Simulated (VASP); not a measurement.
# Band structure of Al₂O₃, by element

Corundum (Al₂O₃), trigonal, space group R3̄c (No. 167); a = 4.760 Å and c = 12.996 Å. Calculated in VASP with the SCAN functional (4 × 4 × 4 k-points). The size of the dots shows how much of each state lies on each element, as shares of the weight projected on atoms.

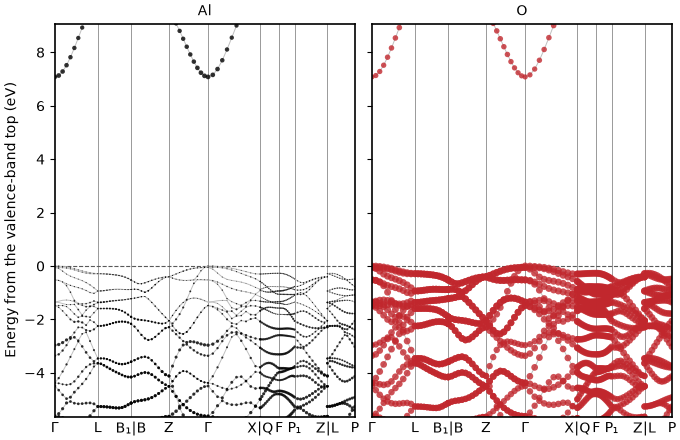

At the valence-band top, at Γ, 96 % of the weight lies on O and 4 % on Al. At the conduction-band bottom, at Γ, 55 % of the weight lies on O and 45 % on Al. Both band edges lie at Γ on this path. The gap is 7.08 eV and direct on this path, to within 0.01 eV.

The run (VASP, SCF and bands, SCAN, Al2O3, 10 atoms, k-mesh 4×4×4, cutoff 520 eV) took 4.3 min on 8 MPI ranks of AMD EPYC 7R43 (Zen 3), shared host.
